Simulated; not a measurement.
## Two runs on HgF2

System: HgF2 (R-3m, 3 atoms in the cell).
Method of run 1: DFT LDA, scalar-relativistic, plane waves, PAW, no spin polarisation.

The structure derives from an entry of the Crystallography Open Database. Text and figures count atoms from 1; the logs count them from 0 in places.

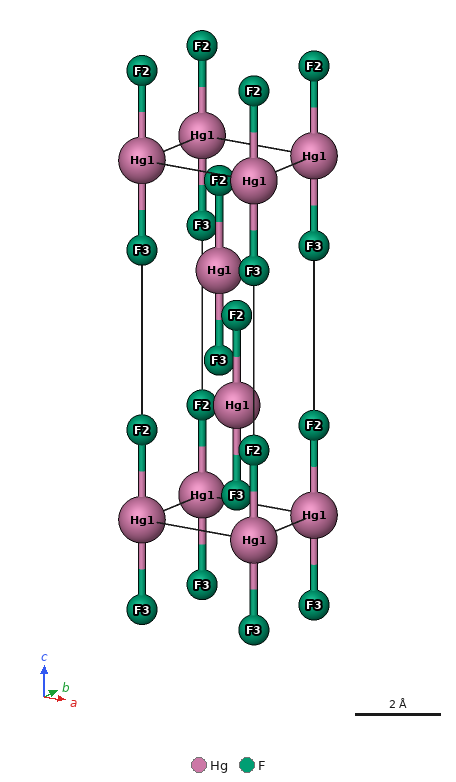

Fig. 1: The structure as given in the input (ball-and-stick view of the cell 3 times as large as that of the calculation, set on its symmetry axes, seen slightly off an axis; atoms are numbered from 1 in the order of the input). An atom can appear more than once, as a periodic image.

### Input file, run 1
```yaml
crystal:
  lattice:
    - [-0.2924198122, 2.6317783096, 2.6317783096]
    - [2.6317783096, -0.2924198122, 2.6317783096]
    - [2.6317783096, 2.6317783096, -0.2924198122]
  atoms:
    - { symbol: Hg, position: [0.0, 0.0, 0.0] }
    - { symbol: F, position: [0.25, 0.25, 0.25] }
    - { symbol: F, position: [0.75, 0.75, 0.75] }
basis:
  ecutwfc: 420
kpoints:
  mp_grid: { grid: [10, 10, 10] }
hamiltonian:
  xc: lda
scf:
  occupations: { method: gaussian, width: 0.05 }
output:
  forces: true
  stress: true
  eigenvalues: true
  write_density: true
  write_potential: true
  elf: true
  volumetric_format: npy
```

Launched with:
```bash
dft run input.yaml --threads 1 --pin off --max-ram 2560MiB --backend cpu --events-out ev --progress --plain --runs-dir out
```

Hardware: 1 thread of Arm Neoverse V1, 24 GiB of memory available, shared host.

### Output, shortened to warnings, some set-up lines, iterations and results (run 1)
```
Basis set: ecut = 420 eV, 819 PW (Γ)
Symmetry: 12 space group operations
k-points: 116 of 1000
Initial density: superposition of atomic densities (neutral atoms: chi_scale 0, normalization atom), corrected by the library's trained network
[...]
SCF iter   1: F=—  HF=-15108.576090 eV  |F-HF|=—  |Δ(HF+E_count)|=         —  Δρ=2.25e-2  dr2=1.53e-1  ethr=1.77e-3  ⟨swp⟩=5.8  Hψ=10213  notcnv=0
SCF iter   2: F=—  HF=-15108.547985 eV  |F-HF|=—  |Δ(HF+E_count)|=   2.81e-2  Δρ=1.40e-2  dr2=4.86e-2  ethr=4.49e-4  ⟨swp⟩=2.0  Hψ=5336  notcnv=0
SCF iter   3: F=—  HF=-15108.533930 eV  |F-HF|=—  |Δ(HF+E_count)|=   1.41e-2  Δρ=2.11e-3  dr2=8.76e-4  ethr=1.43e-4  ⟨swp⟩=2.0  Hψ=4327  notcnv=0
SCF iter   4: F=—  HF=-15108.533643 eV  |F-HF|=—  |Δ(HF+E_count)|=   2.87e-4  Δρ=8.05e-4  dr2=8.35e-5  ethr=2.58e-6  ⟨swp⟩=1.1  Hψ=2832  notcnv=0
SCF iter   5: F=—  HF=-15108.533602 eV  |F-HF|=—  |Δ(HF+E_count)|=   4.04e-5  Δρ=3.01e-5  dr2=1.56e-7  ethr=2.45e-7  ⟨swp⟩=2.0  Hψ=4408  notcnv=0
SCF iter   6: F=-15108.533602 eV  HF=-15108.533602 eV  |F-HF|=5.70e-9  |Δ(HF+E_count)|=   2.49e-9  Δρ=5.01e-6  dr2=8.96e-9  ethr=2.94e-10  ⟨swp⟩=7.7  Hψ=14613  notcnv=0
SCF 1 converged in 6 iterations: F = -15108.533602 eV  dr2 = 8.96e-9
SCF converged after 6 iterations
Free energy (F): -15108.533602 eV
Harris-Foulkes:  -15108.533602 eV  (|F-HF|=5.70e-9)
Internal energy: -15108.533602 eV  (E = F + TS)
E sigma→0 (E₀):  -15108.533602 eV
Fermi energy:    7.452342 eV
--- Per-component energies (eV) ---
  E_band       = -501.377857
  E_kinetic    = 1009.963075
  E_local      = -3862.157735  (includes V_loc(G=0)·N_el)
  E_nonlocal   = 236.332660
  E_hartree    = 1576.770328
  E_xc         = -371.636483
  E_vxc        = -459.651867  (∫ρ·V_xc dr)
  E_paw        = -10029.823473  (= ΣΔE_a)
  E_vpaw       = -579.406541  (= ΣTr[D̂ρ^β])
  E_aug_tail   = 0.004557  (compensation charges beyond the density's cutoff)
  E_ewald      = -3668.789128
  E_core_change = 0.802596  (= ΣΔE_core)
  E_smearing   = -0.000000  (= −TS)
  E_closure    = -0.000000  (closes the sum)
  Σ components = -15108.533602   (vs F -15108.533602, Δ=0.00e0)
--- Forces (eV/Å), atoms counted from 1 ---
  atom   1  Hg     0.00000000     0.00000000     0.00000000
  atom   2  F     -0.01608410    -0.01608410    -0.01608410
  atom   3  F      0.01608410     0.01608410     0.01608410
  max |Σ_I F_I| component: 1.04e-17 eV/Å
--- Stress (GPa, compression-positive) ---
       -1.879038       0.333172       0.333172
        0.333172      -1.879038       0.333172
        0.333172       0.333172      -1.879038
  P = ⅓ Tr σ = -1.8790 GPa (-18.790 kbar)
```

The input of run 2 differs as follows (lines with − go, lines with + come):
```diff
-    - [-0.2924198122, 2.6317783096, 2.6317783096]
-    - [2.6317783096, -0.2924198122, 2.6317783096]
-    - [2.6317783096, 2.6317783096, -0.2924198122]
+    - [-0.1324317853, 2.7053921858, 2.7053921858]
+    - [2.7053921858, -0.1324317853, 2.7053921858]
+    - [2.7053921858, 2.7053921858, -0.1324317853]
```

Predict how the results change.

With the same functional and potentials, run 2 lies 2.2 meV per atom lower. The gap on the mesh goes from 1.19 to 0.74 eV. The pressure goes from −1.88 to −4.42 GPa. The number of SCF iterations is the same. The plane waves at Γ go from 819 to 857.

### Output, shortened to warnings, some set-up lines, iterations and results (run 2)
```
Basis set: ecut = 420 eV, 857 PW (Γ)
Symmetry: 12 space group operations
k-points: 116 of 1000
Initial density: superposition of atomic densities (neutral atoms: chi_scale 0, normalization atom), corrected by the library's trained network
[...]
SCF iter   1: F=—  HF=-15108.582651 eV  |F-HF|=—  |Δ(HF+E_count)|=         —  Δρ=2.25e-2  dr2=1.54e-1  ethr=1.77e-3  ⟨swp⟩=5.8  Hψ=10007  notcnv=0
SCF iter   2: F=—  HF=-15108.555762 eV  |F-HF|=—  |Δ(HF+E_count)|=   2.69e-2  Δρ=1.46e-2  dr2=5.37e-2  ethr=4.54e-4  ⟨swp⟩=2.0  Hψ=5336  notcnv=0
SCF iter   3: F=—  HF=-15108.540401 eV  |F-HF|=—  |Δ(HF+E_count)|=   1.54e-2  Δρ=2.07e-3  dr2=8.71e-4  ethr=1.58e-4  ⟨swp⟩=2.0  Hψ=4312  notcnv=0
SCF iter   4: F=—  HF=-15108.540111 eV  |F-HF|=—  |Δ(HF+E_count)|=   2.90e-4  Δρ=7.60e-4  dr2=7.54e-5  ethr=2.56e-6  ⟨swp⟩=1.0  Hψ=3117  notcnv=0
SCF iter   5: F=—  HF=-15108.540077 eV  |F-HF|=—  |Δ(HF+E_count)|=   3.38e-5  Δρ=2.27e-5  dr2=1.05e-7  ethr=2.22e-7  ⟨swp⟩=2.0  Hψ=4408  notcnv=0
SCF iter   6: F=-15108.540077 eV  HF=-15108.540077 eV  |F-HF|=6.24e-10  |Δ(HF+E_count)|=   1.21e-8  Δρ=3.07e-6  dr2=2.11e-9  ethr=2.94e-10  ⟨swp⟩=7.3  Hψ=13770  notcnv=0
SCF 1 converged in 6 iterations: F = -15108.540077 eV  dr2 = 2.11e-9
SCF converged after 6 iterations
Free energy (F): -15108.540077 eV
Harris-Foulkes:  -15108.540077 eV  (|F-HF|=6.24e-10)
Internal energy: -15108.540077 eV  (E = F + TS)
E sigma→0 (E₀):  -15108.540077 eV
Fermi energy:    7.083603 eV
--- Per-component energies (eV) ---
  E_band       = -499.146122
  E_kinetic    = 1008.932661
  E_local      = -3830.269108  (includes V_loc(G=0)·N_el)
  E_nonlocal   = 236.622575
  E_hartree    = 1561.901884
  E_xc         = -371.194953
  E_vxc        = -459.078862  (∫ρ·V_xc dr)
  E_paw        = -10029.755699  (= ΣΔE_a)
  E_vpaw       = -579.160851  (= ΣTr[D̂ρ^β])
  E_aug_tail   = 0.004847  (compensation charges beyond the density's cutoff)
  E_ewald      = -3685.584882
  E_core_change = 0.802596  (= ΣΔE_core)
  E_smearing   = -0.000000  (= −TS)
  E_closure    = 0.000000  (closes the sum)
  Σ components = -15108.540077   (vs F -15108.540077, Δ=0.00e0)
--- Forces (eV/Å), atoms counted from 1 ---
  atom   1  Hg     0.00000000    -0.00000000     0.00000000
  atom   2  F     -0.02275366    -0.02275366    -0.02275366
  atom   3  F      0.02275366     0.02275366     0.02275366
  max |Σ_I F_I| component: 1.04e-17 eV/Å
--- Stress (GPa, compression-positive) ---
       -4.420011       0.064881       0.064881
        0.064881      -4.420011       0.064881
        0.064881       0.064881      -4.420011
  P = ⅓ Tr σ = -4.4200 GPa (-44.200 kbar)
```

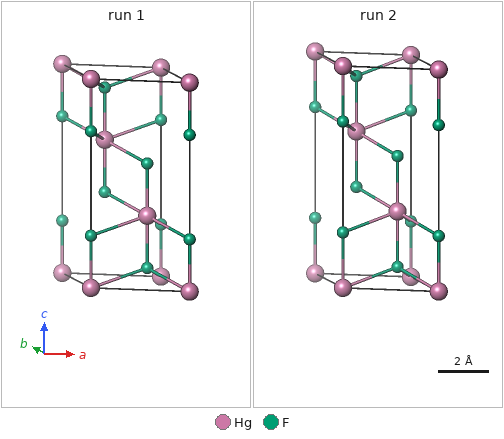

Fig. 2: The two input geometries at one scale (ball-and-stick view of the cell 3 times as large as that of the calculation, set on its symmetry axes, seen slightly off an axis). No atom moves by more than 0.005 Å relative to the cell. The drawn cell changes at constant volume: a = b 4.135 → 4.013 Å (−3.0 %), c 8.610 → 9.142 Å (+6.2 %). Among the contacts that change: F–Hg 2.153 → 2.286 Å, F–Hg 2.493 → 2.439 Å.

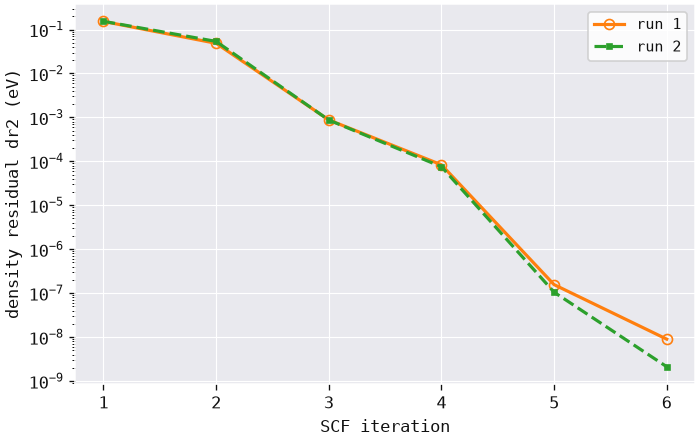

Fig. 3: Convergence of the two runs: density residual dr2 against the SCF iteration. Run 1 takes 6 iterations in all, and run 2 takes 6.

### The two runs side by side

```csv
quantity,run 1,run 2
outcome,converged,converged
free energy per atom (eV),−5036.1779,−5036.1800
gap on the mesh (eV),1.19,0.74
pressure (GPa),−1.88,−4.42
largest force (eV/Å),0.028,0.039
SCF iterations,6,6
irreducible k-points,116,116
plane waves at Γ,819,857
wall time (shared host),6.1 s,6.1 s
```

For both runs: Spin–orbit coupling is left out, which matters for Hg.
